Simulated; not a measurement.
**Ir₁₆HO: geometry relaxation (part 1 of 4)**

System: Ir₁₆HO (slab, 18 atoms in the cell).
Method: DFT PBE, scalar-relativistic, plane waves, PAW, spin-polarised.

The structure derives from an entry of the Crystallography Open Database. The input holds or restrains some coordinates. Forces given for the steps count only the free coordinates. It belongs to a series of runs on one base structure; here: OH at a bridge Ir-Ir site, atoms relaxed.

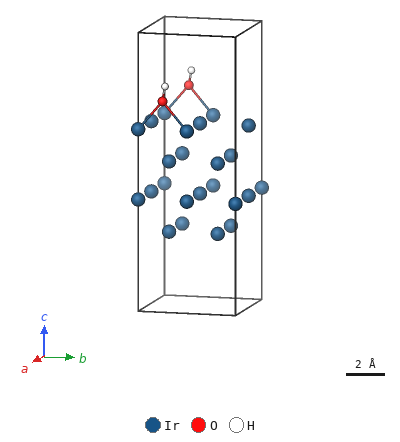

Fig. 1: The input geometry (ball-and-stick view of the cell of the calculation, with the vacuum cut short, seen slightly off an axis). An atom can appear more than once, as a periodic image.

Input
```yaml
crystal:
  lattice:
    - [5.42973156, 0.0, 0.0]
    - [0.0, 5.42973156, 0.0]
    - [0.0, 0.0, 26.2190998744]
  atoms:
    - { symbol: Ir, position: [0.25, 0.25, 0.343261212] }
    - { symbol: Ir, position: [0.25, 0.75, 0.343261212] }
    - { symbol: Ir, position: [0.75, 0.25, 0.343261212] }
    - { symbol: Ir, position: [0.75, 0.75, 0.343261212] }
    - { symbol: Ir, position: [0.0, 0.0, 0.4164788239] }
    - { symbol: Ir, position: [0.0, 0.5, 0.4164788239] }
    - { symbol: Ir, position: [0.5, 0.0, 0.4164788239] }
    - { symbol: Ir, position: [0.5, 0.5, 0.4164788239] }
    - { symbol: Ir, position: [0.25, 0.25, 0.4896964448] }
    - { symbol: Ir, position: [0.25, 0.75, 0.4896964448] }
    - { symbol: Ir, position: [0.75, 0.25, 0.4896964448] }
    - { symbol: Ir, position: [0.75, 0.75, 0.4896964448] }
    - { symbol: Ir, position: [0.0, 0.0, 0.5629140567] }
    - { symbol: Ir, position: [0.0, 0.5, 0.5629140567] }
    - { symbol: Ir, position: [0.5, 0.0, 0.5629140567] }
    - { symbol: Ir, position: [0.5, 0.5, 0.5629140567] }
    - { symbol: O, position: [0.0, 0.25, 0.6231754695], spin: 1.0 }
    - { symbol: H, position: [0.0603905852, 0.2921902861, 0.656738788] }
basis:
  ecutwfc: 600.0
  fft_grid_basis: typed
kpoints:
  mp_grid: { grid: [5, 5, 1] }
hamiltonian:
  xc: pbe
  pseudopotentials: { kind: paw }
scf:
  occupations: { method: gaussian, width: 0.1 }
output:
  forces: true
  eigenvalues: true
  populations: true
efield:
  axis: 3
  dipole_correction: true
  ramp_width: 0.04
magnetization:
  spin_polarized: true
relax:
  adjacent_minimum: "off"
  f_tol: 0.04
  max_steps: 40
  constraints: [{ sites: [0, 1, 2, 3, 4, 5, 6, 7] }]
```

Launch command:
```bash
dft run input.yaml --threads 4 --pin off --max-ram 8847MiB --backend cpu --events-out ev --progress --plain --runs-dir out
```

Log
```
Engine: dft, x86_64-unknown-linux-gnu
Pseudopotentials: kind: paw
Pseudopotential: Ir, paw, valence charge 17, recommended cutoff 420 eV (normal), Ir.paw
Pseudopotential: O, paw, valence charge 6, recommended cutoff 420 eV (normal), O.paw
Pseudopotential: H, paw, valence charge 1, recommended cutoff 420 eV (normal), H.paw
Functional definition: PBE
  parameter kappa = 0.804
  parameter beta = 0.06672455060314922
  exchange = pbe_x(kappa = kappa, mu = beta*pi^2/3)
  correlation = pbe_c(beta = beta)
Crystal: 18 atoms, lattice volume = 772.991 Å³
Basis set: ecut = 600 eV, 25853 PW (Γ), exchange–correlation on 90×90×432 points (8 copies of the dense FFT grid, shifted against one another)
Bands: 168, of which v1, the nominal top of the filled ones, is band 140 counted from 1 (139 counted from 0)
Symmetry: 1 space group operations
k-points: 13 of 25 (time reversal used)
Non-local potential: Ir, projectors of the file, l = 0: 3, l = 1: 2, l = 2: 2, l = 3: 1
Non-local potential: O, projectors of the file, l = 0: 2, l = 1: 2, l = 2: 1
Non-local potential: H, projectors of the file, l = 0: 2, l = 1: 1
PAW form: soft (Blöchl's): semilocal exchange-correlation on the pseudo side does not see the compensation charge
PAW one-centre angular grid: Ir, 590 points (default); XC on 64 Gauss nodes
PAW one-centre angular grid: O, 110 points (default); XC on 64 Gauss nodes
PAW one-centre angular grid: H, 110 points (default); XC on 64 Gauss nodes
Initial density: superposition of atomic densities (neutral atoms: chi_scale 0, normalization atom)
Starting moments: Σ|m| = 1 μB on 1 of 18 sites
Initial wavefunctions: pseudopotential atomic-orbital guess
Functional: x = pbe(κ = 0.804, μ = 0.2195149727645171), c = pbe(β = 0.06672455060314922)
SCF iter   1: F=—  HF=-191536.613723 eV  |F-HF|=—  |Δ(HF+E_count)|=         —  Δρ=1.71e-2 (↑1.52e-2 ↓1.71e-2)  dr2=1.49e1  dr2_m=3.01e-1  M=0.502 μB ∫|m|=0.623 μB  β_m=0.60  ethr=3.10e-3  p=0.000 e·Å  D=7.74e-8 V/Å  ΔV_dip=-0.00 eV  dr2_dipole=2.19e0  V_vac-E_F(+/−)=6.60/6.60 eV  ⟨swp⟩=9.0  Hψ=19626  notcnv=0  defer=73
Mixer restart at iter 1: flushing history
efield: sawtooth ramp at fractional position 0.9800 (placed from the atoms, in the widest stretch of the axis that holds none; the zero of the levels goes with the place), width 0.0400; the density the first Hamiltonian is built on has a dipole p = 0.000 e·Å; the dipole correction subtracts the counter field D = 7.74e-8 V/Å, which shifts the + side's vacuum level by -0.00 eV against the − side's; the planar-averaged density in the ramp window peaks in size at 7.6e-7 e/Å³
preconditioner: auto → LDOS  [metal: Δε(μ)=0.018 eV  Ē_g=6.537 eV  σ=0.100 eV  W_gap=0.10  n_scr=138 (ndim 8)  ℏωp=16.4 eV  f_vac=0.621  D(μ)=19.17/eV (n_scr^D=120)]
spin=Collinear: LDOS preconditioning applied to the charge; magnetization (m = ρ↑ − ρ↓) channel mixes plain (no charge-response kernel on spin).
SCF iter   2: F=—  HF=-191536.230400 eV  |F-HF|=—  |Δ(HF+E_count)|=   3.83e-1  Δρ=9.35e-3 (↑9.04e-3 ↓9.35e-3)  dr2=4.16e0  dr2_m=1.22e-1  M=0.405 μB ∫|m|=0.502 μB  β_m=0.42  ethr=3.10e-3  p=0.089 e·Å  D=2.09e-2 V/Å  ΔV_dip=-0.55 eV  dr2_dipole=9.44e-1  V_vac-E_F(+/−)=5.68/6.23 eV  ⟨swp⟩=2.0  Hψ=7316  notcnv=0  defer=432
density mixer auto → msr1: a metal under ldos (density of states about μ 2.13 of a free-electron gas's, 138 screened modes)
SCF iter   3: F=—  HF=-191537.002793 eV  |F-HF|=—  |Δ(HF+E_count)|=   7.72e-1  Δρ=4.81e-3 (↑4.81e-3 ↓3.34e-3)  dr2=4.11e-1  dr2_m=3.37e-2  M=0.247 μB ∫|m|=0.315 μB  β_m=0.50  ethr=1.49e-3  p=0.202 e·Å  D=4.72e-2 V/Å  ΔV_dip=-1.24 eV  dr2_dipole=7.50e-2  V_vac-E_F(+/−)=4.64/5.88 eV  ⟨swp⟩=2.4  Hψ=6650  notcnv=0  defer=432
SCF iter   4: F=—  HF=-191537.116953 eV  |F-HF|=—  |Δ(HF+E_count)|=   1.14e-1  Δρ=2.12e-3 (↑2.12e-3 ↓1.02e-3)  dr2=4.04e-2  dr2_m=7.82e-3  M=0.153 μB ∫|m|=0.196 μB  β_m=0.62  ethr=1.47e-4  p=0.236 e·Å  D=5.52e-2 V/Å  ΔV_dip=-1.45 eV  dr2_dipole=2.52e-4  V_vac-E_F(+/−)=4.25/5.70 eV  ⟨swp⟩=2.0  Hψ=5793  notcnv=0  defer=432
SCF iter   5: F=—  HF=-191537.128581 eV  |F-HF|=—  |Δ(HF+E_count)|=         —  Δρ=6.72e-4 (↑6.72e-4 ↓5.44e-4)  dr2=5.31e-3  dr2_m=1.74e-3  M=0.092 μB ∫|m|=0.109 μB  β_m=0.62  ethr=1.45e-5  p=0.239 e·Å  D=5.60e-2 V/Å  ΔV_dip=-1.47 eV  dr2_dipole=3.74e-5  V_vac-E_F(+/−)=4.15/5.62 eV  ⟨swp⟩=2.5  Hψ=7039  notcnv=0  defer=430
SCF iter   6: F=—  HF=-191537.130587 eV  |F-HF|=—  |Δ(HF+E_count)|=   2.01e-3  Δρ=2.95e-4 (↑2.23e-4 ↓2.95e-4)  dr2=1.02e-3  dr2_m=3.23e-4  M=0.068 μB ∫|m|=0.077 μB  β_m=0.78  ethr=1.90e-6  p=0.241 e·Å  D=5.63e-2 V/Å  ΔV_dip=-1.48 eV  dr2_dipole=6.75e-5  V_vac-E_F(+/−)=4.11/5.59 eV  ⟨swp⟩=2.6  Hψ=7083  notcnv=0  defer=429
SCF iter   7: F=—  HF=-191537.131304 eV  |F-HF|=—  |Δ(HF+E_count)|=   7.17e-4  Δρ=1.29e-4 (↑1.13e-4 ↓1.29e-4)  dr2=6.71e-4  dr2_m=4.63e-5  M=0.043 μB ∫|m|=0.047 μB  β_m=0.65  ethr=3.64e-7  p=0.240 e·Å  D=5.62e-2 V/Å  ΔV_dip=-1.47 eV  dr2_dipole=1.11e-5  V_vac-E_F(+/−)=4.10/5.57 eV  ⟨swp⟩=2.8  Hψ=7711  notcnv=0  defer=429
SCF iter   8: F=—  HF=-191537.131142 eV  |F-HF|=—  |Δ(HF+E_count)|=   1.62e-4  Δρ=5.16e-5 (↑4.92e-5 ↓5.16e-5)  dr2=3.18e-5  dr2_m=1.36e-5  M=0.032 μB ∫|m|=0.034 μB  β_m=0.72  ethr=2.40e-7  p=0.240 e·Å  D=5.62e-2 V/Å  ΔV_dip=-1.47 eV  dr2_dipole=4.67e-6  V_vac-E_F(+/−)=4.09/5.57 eV  ⟨swp⟩=2.1  Hψ=6402  notcnv=0  defer=429
SCF iter   9: F=—  HF=-191537.131181 eV  |F-HF|=—  |Δ(HF+E_count)|=   3.87e-5  Δρ=3.11e-5 (↑3.06e-5 ↓3.11e-5)  dr2=1.91e-5  dr2_m=4.82e-6  M=0.020 μB ∫|m|=0.022 μB  β_m=0.66  ethr=1.14e-8  p=0.240 e·Å  D=5.61e-2 V/Å  ΔV_dip=-1.47 eV  dr2_dipole=4.06e-7  V_vac-E_F(+/−)=4.09/5.56 eV  ⟨swp⟩=3.0  Hψ=9355  notcnv=0  defer=429
SCF iter  10: F=—  HF=-191537.131184 eV  |F-HF|=—  |Δ(HF+E_count)|=   3.15e-6  Δρ=1.75e-5 (↑1.75e-5 ↓1.73e-5)  dr2=8.56e-7  dr2_m=2.00e-6  M=0.013 μB ∫|m|=0.014 μB  β_m=0.83  ethr=6.85e-9  p=0.240 e·Å  D=5.61e-2 V/Å  ΔV_dip=-1.47 eV  dr2_dipole=3.44e-8  V_vac-E_F(+/−)=4.09/5.56 eV  ⟨swp⟩=2.0  Hψ=6409  notcnv=0  defer=429
SCF iter  11: F=—  HF=-191537.131187 eV  |F-HF|=—  |Δ(HF+E_count)|=   3.04e-6  Δρ=1.02e-5 (↑1.02e-5 ↓9.53e-6)  dr2=4.02e-7  dr2_m=6.11e-7  M=0.008 μB ∫|m|=0.008 μB  β_m=0.91  ethr=3.07e-10  p=0.239 e·Å  D=5.61e-2 V/Å  ΔV_dip=-1.47 eV  dr2_dipole=2.25e-8  V_vac-E_F(+/−)=4.09/5.56 eV  ⟨swp⟩=3.0  Hψ=9512  notcnv=0  defer=429
SCF iter  12: F=—  HF=-191537.131188 eV  |F-HF|=—  |Δ(HF+E_count)|=   8.90e-7  Δρ=5.48e-6 (↑5.26e-6 ↓5.48e-6)  dr2=5.10e-7  dr2_m=1.23e-7  M=0.003 μB ∫|m|=0.004 μB  β_m=0.84  ethr=1.44e-10  p=0.239 e·Å  D=5.61e-2 V/Å  ΔV_dip=-1.47 eV  dr2_dipole=7.45e-9  V_vac-E_F(+/−)=4.09/5.56 eV  ⟨swp⟩=15.6  Hψ=19902  notcnv=0
SCF iter  13: F=-191537.131188 eV  HF=-191537.131188 eV  |F-HF|=1.54e-9  |Δ(HF+E_count)|=   1.54e-7  Δρ=1.82e-6 (↑1.82e-6 ↓1.82e-6)  dr2=7.04e-8  dr2_m=1.54e-8  M=0.001 μB ∫|m|=0.001 μB  ethr=1.44e-10  p=0.239 e·Å  D=5.61e-2 V/Å  ΔV_dip=-1.47 eV  dr2_dipole=8.46e-10  V_vac-E_F(+/−)=4.09/5.56 eV  ⟨swp⟩=6.1  Hψ=9446  notcnv=0
WARN: the starting moments were not kept: the SCF closed with an absolute magnetisation of 1.0e-3 μB, where they sum to 1 μB in size (1 site). That is at most 0.1 of that sum. Measured as dr2_m measures the in/out step, that magnetisation stands 4.1e-8 eV from none, at or under the dr2_threshold of 4.0e-5 eV: it is no larger than a step whose dr2_m would equal this threshold. The system may hold no moment; this SCF shows only that its start led to no more than that. To try another start: raise the starting moments (crystal.atoms[].spin, magnetization.per_species, magnetization.initial_magnetization, or on a non-collinear deck that types none of these the spinor_matrix: blocks that start its atoms; where the total moment is fixed, keep their sum and leave initial_magnetization as it is; typed ones take the place of any that the run laid by itself, positive ones on a crystal's lanthanoids without a Hubbard term where scf.initial_density.shell_occupations: [] is typed) or, if the notice of its spin-set hold's release reads "site moments contracting" or "site moments show no strong build", lengthen the hold (scf.mixing.spin_hold: { on: { confirm: 4 } }). Each may lead to a state that holds a moment. A second SCF, from the converged charge density, with the starting moments and any scf.initial_density.shell_occupations laid on it anew, would have followed, and was not run: the deck does not ask for one (magnetization.retry_lost_moments is false, the default). To let it run, set magnetization.retry_lost_moments: true and run the deck again, where that key's refused combinations let it; where memory then withholds it, that run's warning says so.
SCF 1 converged in 13 iterations: F = -191537.131188 eV  dr2 = 7.04e-8
  greatest PAW one-centre occupation: 1.000 electrons in one spin orbital (limit 2), on the Ir atom at site 9 (counted from 0), in its partial waves of l = 0
relax step   1: F+E_penalty+E_count = -191537.13118805 eV  Δ(F+E_penalty+E_count) = +0.000e0 eV  max|allowed force component| = 1.100e0 eV/Å  Δτ_max = 0.0000 Å  (13 SCF iters, dr2 threshold 4.00e-5 eV, accepted)
Initial density: handed on by an earlier stage of this run
Starting moments: Σ|m| = 1 μB on 1 of 18 sites; this step starts from the density that it was given
Initial wavefunctions: those handed on with the density
iter 1 solved again at ethr=1.40e-4 eV; its pass at ethr=3.10e-3 eV (dr2=3.92e-1 eV) is discarded
SCF iter   1: F=—  HF=-191537.389336 eV  |F-HF|=—  |Δ(HF+E_count)|=         —  Δρ=5.16e-3 (↑4.49e-3 ↓5.16e-3)  dr2=3.94e-1  dr2_m=3.68e-2  M=0.005 μB ∫|m|=0.040 μB  β_m=0.30  ethr=1.40e-4  p=0.239 e·Å  D=5.61e-2 V/Å  ΔV_dip=-1.47 eV  dr2_dipole=2.02e-4  V_vac-E_F(+/−)=4.07/5.54 eV  ⟨swp⟩=1.7  Hψ=15790  notcnv=0  defer=420
efield: sawtooth ramp at fractional position 0.9800 (handed on by an earlier solve), width 0.0400; the density the first Hamiltonian is built on has a dipole p = 0.239 e·Å; the dipole correction subtracts the counter field D = 5.61e-2 V/Å, which shifts the + side's vacuum level by -1.47 eV against the − side's; the planar-averaged density in the ramp window peaks in size at 6.4e-7 e/Å³
preconditioner: auto → LDOS  [metal: Δε(μ)=0.011 eV  Ē_g=6.265 eV  σ=0.100 eV  W_gap=0.06  n_scr=138 (ndim 8)  ℏωp=16.4 eV  f_vac=0.627  D(μ)=25.14/eV (n_scr^D=176)]
spin=Collinear: LDOS preconditioning applied to the charge; magnetization (m = ρ↑ − ρ↓) channel mixes plain (no charge-response kernel on spin).
SCF iter   2: F=—  HF=-191537.393318 eV  |F-HF|=—  |Δ(HF+E_count)|=   3.98e-3  Δρ=3.44e-3 (↑3.01e-3 ↓3.44e-3)  dr2=1.73e-1  dr2_m=2.00e-2  M=0.005 μB ∫|m|=0.036 μB  β_m=0.51  ethr=1.40e-4  p=0.229 e·Å  D=5.35e-2 V/Å  ΔV_dip=-1.40 eV  dr2_dipole=7.05e-5  V_vac-E_F(+/−)=4.16/5.56 eV  ⟨swp⟩=2.0  Hψ=5159  notcnv=0  defer=420
density mixer auto → msr1: a metal under ldos (density of states about μ 2.16 of a free-electron gas's, 138 screened modes)
SCF iter   3: F=—  HF=-191537.418402 eV  |F-HF|=—  |Δ(HF+E_count)|=   2.51e-2  Δρ=8.57e-4 (↑8.57e-4 ↓8.48e-4)  dr2=1.85e-2  dr2_m=1.84e-3  M=0.004 μB ∫|m|=0.014 μB  β_m=0.70  ethr=6.20e-5  p=0.213 e·Å  D=4.98e-2 V/Å  ΔV_dip=-1.31 eV  dr2_dipole=1.60e-5  V_vac-E_F(+/−)=4.28/5.59 eV  ⟨swp⟩=2.3  Hψ=6489  notcnv=0  defer=420
SCF iter   4: F=—  HF=-191537.419198 eV  |F-HF|=—  |Δ(HF+E_count)|=   7.96e-4  Δρ=2.95e-4 (↑2.69e-4 ↓2.95e-4)  dr2=3.40e-3  dr2_m=1.66e-5  M=0.003 μB ∫|m|=0.004 μB  β_m=0.66  ethr=6.62e-6  p=0.211 e·Å  D=4.94e-2 V/Å  ΔV_dip=-1.30 eV  dr2_dipole=1.03e-5  V_vac-E_F(+/−)=4.30/5.60 eV  ⟨swp⟩=2.8  Hψ=6375  notcnv=0  defer=420
SCF iter   5: F=—  HF=-191537.418516 eV  |F-HF|=—  |Δ(HF+E_count)|=   6.82e-4  Δρ=8.49e-5 (↑7.92e-5 ↓8.49e-5)  dr2=4.38e-4  dr2_m=2.06e-6  M=0.002 μB ∫|m|=0.003 μB  β_m=0.61  ethr=1.22e-6  p=0.209 e·Å  D=4.90e-2 V/Å  ΔV_dip=-1.28 eV  dr2_dipole=1.82e-5  V_vac-E_F(+/−)=4.32/5.60 eV  ⟨swp⟩=3.2  Hψ=7915  notcnv=0  defer=420
iter 6 did not close the SCF: its close was put off for a magnetic moment that had not settled (scf_convergence_deferred on its scf_iter line)
SCF iter   6: F=-191537.418455 eV  HF=-191537.418508 eV  |F-HF|=5.38e-5  |Δ(HF+E_count)|=   7.95e-6  Δρ=3.79e-5 (↑3.73e-5 ↓3.79e-5)  dr2=7.41e-5  dr2_m=1.08e-6  M=0.002 μB ∫|m|=0.002 μB  β_m=0.67  ethr=2.71e-8  p=0.209 e·Å  D=4.89e-2 V/Å  ΔV_dip=-1.28 eV  dr2_dipole=3.61e-6  V_vac-E_F(+/−)=4.32/5.60 eV  ⟨swp⟩=15.4  Hψ=22365  notcnv=0
SCF iter   7: F=-191537.418497 eV  HF=-191537.418516 eV  |F-HF|=1.85e-5  |Δ(HF+E_count)|=   7.48e-6  Δρ=1.62e-5 (↑1.49e-5 ↓1.62e-5)  dr2=1.95e-5  dr2_m=1.34e-7  M=0.001 μB ∫|m|=0.001 μB  ethr=2.66e-8  p=0.209 e·Å  D=4.89e-2 V/Å  ΔV_dip=-1.28 eV  dr2_dipole=2.96e-6  V_vac-E_F(+/−)=4.32/5.60 eV  ⟨swp⟩=7.4  Hψ=15151  notcnv=0
the starting moments were not kept: the SCF closed with an absolute magnetisation of 1.4e-3 μB, where they sum to 1 μB in size (1 site). That is at most 0.1 of that sum. Measured as dr2_m measures the in/out step, that magnetisation stands 7.2e-8 eV from none, at or under the dr2_threshold of 7.6e-5 eV: it is no larger than a step whose dr2_m would equal this threshold.
SCF 2 converged in 7 iterations: F = -191537.418497 eV  dr2 = 1.95e-5
[... from here on the iterations of each SCF are left out, up to the last one ...]
relax step   2: F+E_penalty+E_count = -191537.41849735 eV  Δ(F+E_penalty+E_count) = -2.873e-1 eV  max|allowed force component| = 1.651e0 eV/Å  Δτ_max = 0.1947 Å  (7 SCF iters, dr2 threshold 7.56e-5 eV, accepted)
[... from here on the SCF iterations and repeated set-up lines of each step are left out, up to the last step ...]
SCF 3 converged in 6 iterations: F = -191537.579141 eV  dr2 = 6.01e-6
relax step   3: F+E_penalty+E_count = -191537.57914094 eV  Δ(F+E_penalty+E_count) = -1.606e-1 eV  max|allowed force component| = 1.381e0 eV/Å  Δτ_max = 0.1945 Å  (6 SCF iters, dr2 threshold 1.00e-4 eV, accepted)
SCF 4 converged in 5 iterations: F = -191537.664735 eV  dr2 = 3.15e-5
relax step   4: F+E_penalty+E_count = -191537.66473512 eV  Δ(F+E_penalty+E_count) = -8.559e-2 eV  max|allowed force component| = 1.043e0 eV/Å  Δτ_max = 0.1981 Å  (5 SCF iters, dr2 threshold 1.00e-4 eV, accepted)
SCF 5 converged in 6 iterations: F = -191537.700780 eV  dr2 = 2.77e-6
relax step   5: F+E_penalty+E_count = -191537.70077986 eV  Δ(F+E_penalty+E_count) = -3.604e-2 eV  max|allowed force component| = 2.237e-1 eV/Å  Δτ_max = 0.1704 Å  (6 SCF iters, dr2 threshold 1.00e-4 eV, accepted)
SCF 6 converged in 7 iterations: F = -191537.705146 eV  dr2 = 2.65e-7
relax step   6: F+E_penalty+E_count = -191537.70514578 eV  Δ(F+E_penalty+E_count) = -4.366e-3 eV  max|allowed force component| = 1.346e-1 eV/Å  Δτ_max = 0.0819 Å  (7 SCF iters, dr2 threshold 3.13e-6 eV, accepted)
SCF 7 converged in 9 iterations: F = -191537.705854 eV  dr2 = 3.50e-10
relax step   7: F+E_penalty+E_count = -191537.70585370 eV  Δ(F+E_penalty+E_count) = -7.079e-4 eV  max|allowed force component| = 4.522e-2 eV/Å  Δτ_max = 0.0262 Å  (9 SCF iters, accepted)
```

Run time: a run of the PBE relaxation behind this (18 atoms in its input) took 36 min of wall time on 4 threads of Intel Xeon Platinum 8259CL (Skylake/Cascade Lake), with a peak memory of 6.3 GiB. The host was shared, so the time is rough. The program was a development build.
